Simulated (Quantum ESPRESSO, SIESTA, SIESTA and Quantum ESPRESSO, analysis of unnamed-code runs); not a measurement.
**Levels of B_C in SiC (F-43m), rung by rung (SIESTA and Quantum ESPRESSO)**

We place the charge-transition levels of B_C in SiC (F-43m) with atom-centred orbitals, then repeat the energies at other levels of method to see what holds. Model: a cell of 54 host atoms with 1 C taken out and 1 B put in.

Method: SIESTA numerical-orbital DFT, PBEsol, DZP basis, PseudoDojo 0.4.1 potentials converted to PSML; charged supercells in a uniform background, point-charge correction with alignment at far sites, in SIESTA and Quantum ESPRESSO.

**1. Starting point**

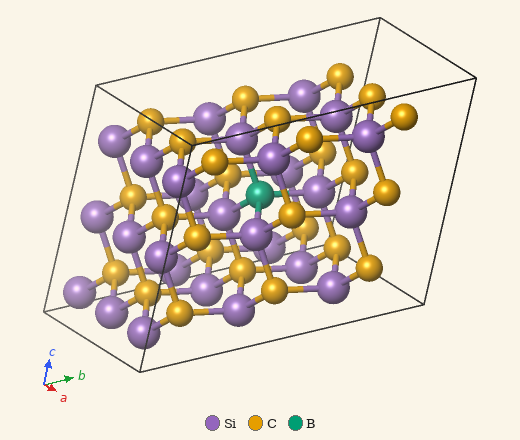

The cell as given, slightly off an axis (silicon purple, carbon orange, boron teal).

The cell holds 54 atoms: 27 Si, 26 C and 1 B. Cell: a = 9.283 Å, b = 9.283 Å, c = 9.283 Å, α = 60.0°, β = 60.0°, γ = 60.0°. It derives from SiC (space group F-43m). Nearest the centre at fractional (0.417, 0.417, 0.417): B28 at 0.00 Å, Si27 at 1.89 Å, Si29 at 1.89 Å, Si33 at 1.89 Å, Si45 at 1.89 Å, C40 at 3.09 Å, C12 at 3.09 Å, C16 at 3.09 Å.

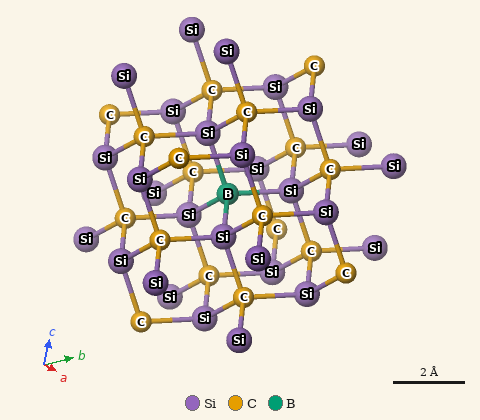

The atoms within 5 Å of the centre.

Structure file:

```xyz
54
Lattice="0.0000 6.5644 6.5644 6.5644 0.0000 6.5644 6.5644 6.5644 0.0000" Properties=species:S:1:pos:R:3 pbc="T T T"
Si    0.0000    0.0000    0.0000
C     1.0941    1.0941    1.0941
Si    2.1882    2.1882    0.0000
C     3.2822    3.2822    1.0941
Si    4.3763    4.3763    0.0000
C     5.4703    5.4703    1.0941
Si    2.1882    0.0000    2.1882
C     3.2822    1.0941    3.2822
Si    4.3763    2.1882    2.1882
C     5.4703    3.2822    3.2822
Si    6.5644    4.3763    2.1882
C     7.6585    5.4703    3.2822
Si    4.3763    0.0000    4.3763
C     5.4703    1.0941    5.4703
Si    6.5644    2.1882    4.3763
C     7.6585    3.2822    5.4703
Si    8.7526    4.3763    4.3763
C     9.8466    5.4703    5.4703
Si    0.0000    2.1882    2.1882
C     1.0941    3.2822    3.2822
Si    2.1882    4.3763    2.1882
C     3.2822    5.4703    3.2822
Si    4.3763    6.5644    2.1882
C     5.4703    7.6585    3.2822
Si    2.1882    2.1882    4.3763
C     3.2822    3.2822    5.4703
Si    4.3763    4.3763    4.3763
B     5.4703    5.4703    5.4703
Si    6.5644    6.5644    4.3763
C     7.6585    7.6585    5.4703
Si    4.3763    2.1882    6.5644
C     5.4703    3.2822    7.6585
Si    6.5644    4.3763    6.5644
C     7.6585    5.4703    7.6585
Si    8.7526    6.5644    6.5644
C     9.8466    7.6585    7.6585
Si    0.0000    4.3763    4.3763
C     1.0941    5.4703    5.4703
Si    2.1882    6.5644    4.3763
C     3.2822    7.6585    5.4703
Si    4.3763    8.7526    4.3763
C     5.4703    9.8466    5.4703
Si    2.1882    4.3763    6.5644
C     3.2822    5.4703    7.6585
Si    4.3763    6.5644    6.5644
C     5.4703    7.6585    7.6585
Si    6.5644    8.7526    6.5644
C     7.6585    9.8466    7.6585
Si    4.3763    4.3763    8.7526
C     5.4703    5.4703    9.8466
Si    6.5644    6.5644    8.7526
C     7.6585    7.6585    9.8466
Si    8.7526    8.7526    8.7526
C     9.8466    9.8466    9.8466
```

Screening for the image-charge correction: ε∞ = 7.10, ε0 = 10.43, from a response run on this crystal (DFPT, PBEsol, Quantum ESPRESSO) at that run's own cell.

The cell's shortest repeat is 9.3 Å.

The primitive cell was relaxed at this level beforehand, to 20.95 Å³.

The defect-free supercell was relaxed beforehand, from displaced atoms: they ended at most 0.01 Å from the sites they started about, so the symmetric structure holds.

**2. Band edges**

Levels are counted from the valence top, which comes from the unit cell, dense mesh; the energy of the host comes from the defect-free supercell at the defects' own k-points, so that the host's part of the sampling error cancels.

host.fdf

```
SystemName                      SiC
SystemLabel                     host
NumberOfSpecies                 2
NumberOfAtoms                   2
%block ChemicalSpeciesLabel
  1   14 Si
  2    6 C
%endblock ChemicalSpeciesLabel
LatticeConstant                 1.0 Ang
%block LatticeVectors
     0.000001000     2.188136000     2.188136000
     2.188136000     0.000001000     2.188136000
     2.188136000     2.188136000     0.000001000
%endblock LatticeVectors
AtomicCoordinatesFormat         Fractional
%block AtomicCoordinatesAndAtomicSpecies
     0.000003199     0.000003199     0.000003199  1
     0.249996972     0.249996972     0.249996972  2
%endblock AtomicCoordinatesAndAtomicSpecies
%block kgrid.MonkhorstPack
   12   0   0  0.00
    0  12   0  0.00
    0   0  12  0.00
%endblock kgrid.MonkhorstPack
XC.Functional                   GGA
XC.Authors                      PBEsol
PAO.BasisSize                   DZP
PAO.EnergyShift                 0.005 Ry
Mesh.Cutoff                     300 Ry
OccupationFunction              FD
ElectronicTemperature           0.01 eV
MaxSCFIterations                150
SCF.MustConverge                true
SCF.Mixer.Method                Pulay
SCF.Mixer.Weight                0.2
SCF.Mixer.History               10
SCF.DM.Tolerance                1.0e-4
SCF.H.Tolerance                 1.0e-3 eV
WriteForces                     true
Charge.Mulliken                 end
```

Started as:

```
$ OMP_NUM_THREADS=1 siesta host.fdf > host.out
```

Output:

```text
Version         : 5.4.2

                           ***********************
                           *  WELCOME TO SIESTA  *
                           ***********************

[...]
reinit: Reading from file host.fdf

reinit: -----------------------------------------------------------------------
reinit: System Name: SiC
reinit: -----------------------------------------------------------------------
reinit: System Label: host
reinit: -----------------------------------------------------------------------

initatom: Reading input for the pseudopotentials and atomic orbitals ----------
Species number:   1 Atomic number:   14 Label: Si
Species number:   2 Atomic number:    6 Label: C

[... pseudopotential checks and orbital generation ...]

prinput: Basis input

PAO.BasisType split

%block ChemicalSpeciesLabel
    1   14 Si                      # Species index, atomic number, species label
    2    6 C                       # Species index, atomic number, species label
%endblock ChemicalSpeciesLabel

%block PAO.Basis                 # Define Basis set
# WARNING: This information might be incomplete!
[...]
(Free)E + p*V (eV/cell)     -278.7432
Target enthalpy (eV/cell)     -278.7457
[...]
siesta: Final energy (eV):
siesta:  Band Struct. =    -101.151306
siesta:       Kinetic =     156.951378
siesta:       Hartree =      31.268314
siesta:         Exch. =     -90.540145
siesta:         Corr. =     -11.300426
siesta:   Exch.-corr. =    -101.840571
siesta:  Ion-electron =    -210.155603
siesta:       Ion-ion =    -154.969201
siesta:         Total =    -278.745682
siesta:         Fermi =      -6.333770
[...]
siesta: Stress tensor (static) (eV/Ang**3):
siesta:    -0.000116   -0.000014   -0.000014
siesta:    -0.000014   -0.000116   -0.000014
siesta:    -0.000014   -0.000014   -0.000116
[...]
siesta: Cell volume =         20.953310 Ang**3
[...]
siesta: Pressure (static):
siesta:                Solid            Molecule  Units
siesta:           0.00000127          0.00000094  Ry/Bohr**3
siesta:           0.00011615          0.00008588  eV/Ang**3
siesta:           0.18609376          0.13758881  kBar
[...]
mulliken: Qtot =        8.000

Mulliken Atomic Populations:
Atom #   charge [q] valence [e]  Species
     1    -0.114310    4.114310  Si
     2     0.114310    3.885690  C
 Total     0.000000

Job completed
```

It took 25 s on 1 MPI rank of Intel Xeon 6975P-C (Granite Rapids), shared host; peak memory 0.2 GiB.

The gap at this level is 1.23 eV.

Test of the sampling: at one point at (¼, ¼, ¼) the host's energy lies 128 meV an atom above its value on the primitive cell's dense mesh, too far, so all defect runs take a 2×2×2 mesh.

(Part 1 of 3 ends here.)

[Logs are printed without paths, hosts, clocks, repeated set-up lines and the standing remarks that a program may print on its own settings, such as how far it seeks lower states.]

[Hosts, paths, dates, database ids (printed as entryN), source tags and the programs' standing remarks are cut or masked in the printed files.]

[For some hosts the program warned that the k-mesh of the response run may be too coarse for force constants and the static dielectric constant; such warnings are not shown here.]

[Charge tables in the logs are Mulliken or Hirshfeld populations, whose sizes and signs can differ; where basis functions stand at a vacancy, SIESTA counts their charge against the missing atom's valence.]

[In relaxation paths of CP2K, step 0 can be the structure after the first move, since the trajectory file begins there, and the last row can be the final structure solved once more.]

[This study's Quantum ESPRESSO runs used version 7.5.]
